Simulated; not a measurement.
**Single-point calculation of Zr**

The run: single-point calculation of Zr (P6₃/mmc, 2 atoms in the cell). Method and program: DFT PBEsol, scalar-relativistic, plane waves, PAW, no spin polarisation.

The structure derives from an entry of the Crystallography Open Database. It belongs to a series of runs on one base structure; here: the database's cell and atoms.

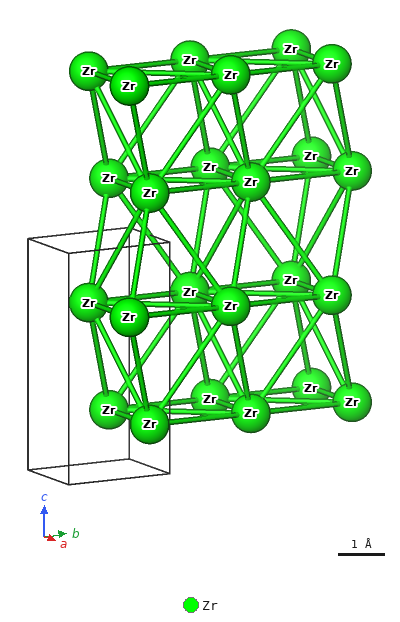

*The structure (ball-and-stick view of the cell of the calculation, repeated 2 × 3 × 2, seen slightly off an axis).*

Near neighbours in the crystal (not all of them lie inside the picture): Zr has 12 Zr at 3.18 to 3.23 Å.

## Input file
```yaml
crystal:
  lattice:
    - [3.232, 0.0, 0.0]
    - [-1.616, 2.798994105, 0.0]
    - [0.0, 0.0, 5.147]
  atoms:
    - { symbol: Zr, position: [0.3333333333, 0.6666666667, 0.25] }
    - { symbol: Zr, position: [0.6666666667, 0.3333333333, 0.75] }
basis:
  ecutwfc: 420
kpoints:
  mp_grid: { grid: [18, 18, 8] }
hamiltonian:
  xc: pbesol
scf:
  occupations: { method: gaussian, width: 0.1 }
output:
  forces: true
  stress: true
  eigenvalues: true
  populations: true
```

Machine: 1 thread of AMD EPYC (Zen 3), 189 GiB of memory available, shared host.

Launch command:
```bash
dft run input.yaml --threads 1 --pin off --max-ram 2560MiB --backend cpu --events-out ev --progress --plain --runs-dir out
```

## The program's output
```
Engine: dft, x86_64-unknown-linux-gnu
Pseudopotentials: kind: paw
Pseudopotential: Zr, paw, valence charge 12, recommended cutoff 420 eV (normal), Zr.paw
Functional definition: PBEsol
  exchange = pbesol_x
  correlation = pbesol_c
Crystal: 2 atoms, lattice volume = 46.562 Å³
Basis set: ecut = 420 eV, 929 PW (Γ), exchange–correlation on 48×48×72 points (8 copies of the dense FFT grid, shifted against one another)
Bands: 16, of which v1, the nominal top of the filled ones, is band 12 counted from 1 (11 counted from 0)
Symmetry: 24 space group operations
Space group: P63/mmc (ITA 194), of the structure as read, at distance tolerance 3.6e-5 Å
k-points: 185 of 2592
Non-local potential: Zr, projectors of the file, l = 0: 3, l = 1: 2, l = 2: 2, l = 3: 2
PAW form: soft (Blöchl's): semilocal exchange-correlation on the pseudo side does not see the compensation charge
PAW frozen core: Zr, regenerated for the run's functional, and the local potential with it (the file was generated under x = pbe(κ = 0.804, μ = 0.2195149727645171), c = pbe(β = 0.06672455060314922))
PAW one-centre angular grid: Zr, 590 points (default); XC on 64 Gauss nodes
Initial density: superposition of atomic densities (neutral atoms: chi_scale 0, normalization atom), corrected by the library's trained network
Initial wavefunctions: pseudopotential atomic-orbital guess
Functional: x = pbesol(κ = 0.804, μ = 0.12345679012345678), c = pbesol(β = 0.046)
SCF iter   1: F=—  HF=-8257.259950 eV  |F-HF|=—  |Δ(HF+E_count)|=         —  Δρ=3.52e-3  dr2=2.51e-3  ethr=1.77e-3  ⟨swp⟩=4.8  Hψ=12558  notcnv=0
preconditioner: auto → Kerker (q_TF=auto, 2.443 Å⁻¹)  [metal: Δε(μ)=0.013 eV  Ē_g=3.149 eV  σ=0.100 eV  W_gap=0.07  n_scr=10 (ndim 8)  ℏωp=15.4 eV  f_vac=0.000  D(μ)=2.04/eV (n_scr^D=22)]
SCF iter   2: F=—  HF=-8257.258556 eV  |F-HF|=—  |Δ(HF+E_count)|=   1.39e-3  Δρ=2.02e-3  dr2=7.84e-4  ethr=1.05e-5  ⟨swp⟩=2.8  Hψ=6438  notcnv=0
SCF iter   3: F=—  HF=-8257.258611 eV  |F-HF|=—  |Δ(HF+E_count)|=   5.55e-5  Δρ=2.08e-4  dr2=1.58e-5  ethr=3.27e-6  ⟨swp⟩=2.6  Hψ=4431  notcnv=0
SCF iter   4: F=—  HF=-8257.258606 eV  |F-HF|=—  |Δ(HF+E_count)|=   5.49e-6  Δρ=7.07e-5  dr2=1.60e-6  ethr=6.57e-8  ⟨swp⟩=2.7  Hψ=4715  notcnv=0
iter 5 did not close the SCF: its close was put off for the readings that it lacked (scf_convergence_deferred on its scf_iter line)
SCF iter   5: F=-8257.258606 eV  HF=-8257.258606 eV  |F-HF|=6.89e-9  |Δ(HF+E_count)|=   2.22e-7  Δρ=9.20e-6  dr2=3.28e-8  ethr=6.65e-9  ⟨swp⟩=2.9  Hψ=5275  notcnv=0
SCF iter   6: F=-8257.258606 eV  HF=-8257.258606 eV  |F-HF|=7.11e-10  |Δ(HF+E_count)|=   2.38e-9  Δρ=2.17e-6  dr2=1.54e-9  ethr=1.37e-10  ⟨swp⟩=2.0  Hψ=9091  notcnv=0
SCF 1 converged in 6 iterations: F = -8257.258606 eV  dr2 = 1.54e-9
  greatest PAW one-centre occupation: 0.997 electrons in one spin orbital (limit 2), on the Zr atom at site 1 (counted from 0), in its partial waves of l = 0
SCF converged after 6 iterations
Free energy (F): -8257.258606 eV
Harris-Foulkes:  -8257.258606 eV  (|F-HF|=7.11e-10)
Internal energy: -8257.248221 eV  (E = F + TS)
E sigma→0 (E₀):  -8257.253414 eV
Entropy (-TS):   -0.010384 eV (-5.192 meV/atom)
Fermi energy:    13.880475 eV
--- Per-component energies (eV) ---
  E_band       = -195.631904
  E_kinetic    = 664.704309
  E_local      = -1256.462195  (includes V_loc(G=0)·N_el)
  E_nonlocal   = 164.439785
  E_hartree    = 387.479982
  E_xc         = -320.148489
  E_vxc        = -379.663336  (∫ρ·V_xc dr)
  E_paw        = -5800.447201  (= ΣΔE_a)
  E_vpaw       = -163.609569  (= ΣTr[D̂ρ^β])
  E_aug_tail   = 0.000047  (compensation charges beyond the density's cutoff)
  E_ewald      = -2097.145899
  E_core_change = 0.331441  (= ΣΔE_core)
  E_smearing   = -0.010384  (= −TS)
  E_closure    = -0.000000  (closes the sum)
  Σ components = -8257.258606   (vs F -8257.258606, Δ=0.00e0)
--- Forces (eV/Å), atoms counted from 1 ---
  atom   1  Zr     0.00000000     0.00000000     0.00000000
  atom   2  Zr    -0.00000000    -0.00000000     0.00000000
  max |Σ_I F_I| component: 3.70e-17 eV/Å
--- Stress (GPa, compression-positive) ---
       -3.412132      -0.000000       0.000000
       -0.000000      -3.412132       0.000000
        0.000000       0.000000      -3.037946
  P = ⅓ Tr σ = -3.2874 GPa (-32.874 kbar)
--- Band table (eV; the first three rows and the last of 185) ---
  k-point 0: bands = ["-34.8542", "-34.6977", "-13.4132", "-12.5340", "-12.5340", "-12.3946", "-12.3906", "-12.3906", "8.2064", "10.8335", "14.7300", "14.7300", "14.8839", "15.0600", "15.4246", "15.4246"]
  k-point 1: bands = ["-34.8483", "-34.7037", "-13.3769", "-12.5286", "-12.5286", "-12.4363", "-12.3961", "-12.3961", "8.3378", "10.8244", "14.6590", "14.6590", "14.7818", "14.8147", "15.3247", "15.3247"]
  k-point 2: bands = ["-34.8316", "-34.7209", "-13.2726", "-12.5533", "-12.5132", "-12.5132", "-12.4118", "-12.4118", "8.7141", "10.7435", "14.3027", "14.5113", "14.5568", "14.5568", "15.0888", "15.0888"]
  k-point 184: bands = ["-34.6803", "-34.6803", "-13.1783", "-13.1783", "-12.9421", "-12.9421", "-12.5547", "-12.5547", "12.4202", "12.4202", "12.6002", "12.6002", "13.8526", "13.8526", "15.9047", "15.9047"]
--- Löwdin populations: 2 sites ---
  site symbol       q [e]
     0     Zr     11.9297
     1     Zr     11.9297
  spilling = 0.005855 (of n_electrons = 24.000000)
```

## File populations.tsv
```
# site	symbol	l	j	q
# orbitals = lowdin
# n_electrons = 24.000000
# spilling = 0.005855
0	Zr	0_4S	-	1.944191
0	Zr	0_5S	-	0.828764
0	Zr	1_4P	-	5.972123
0	Zr	2_4D	-	3.184662
1	Zr	0_4S	-	1.944191
1	Zr	0_5S	-	0.828764
1	Zr	1_4P	-	5.972123
1	Zr	2_4D	-	3.184662
```

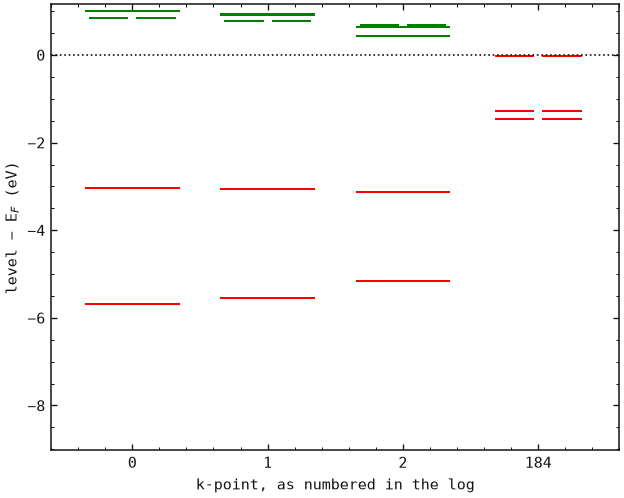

*Kohn–Sham levels near the Fermi level (dotted) at the few k-points that the log prints; levels within 0.02 eV of each other stand side by side.*

The system is metallic on the full mesh.

## Summary

| quantity | value |
| --- | --- |
| outcome | converged |
| space group (tolerance 0.01 Å) | P6₃/mmc (194) |
| electrons treated | 24 |
| free energy | −8257.2586 eV |
| Fermi energy | 13.880 eV |
| gap on the k-point mesh | none (metallic) |
| pressure | −3.29 GPa |
| largest force (length of the vector) | under 0.001 eV/Å |
| wall time | 16 s |
| peak memory | 0.42 GiB |
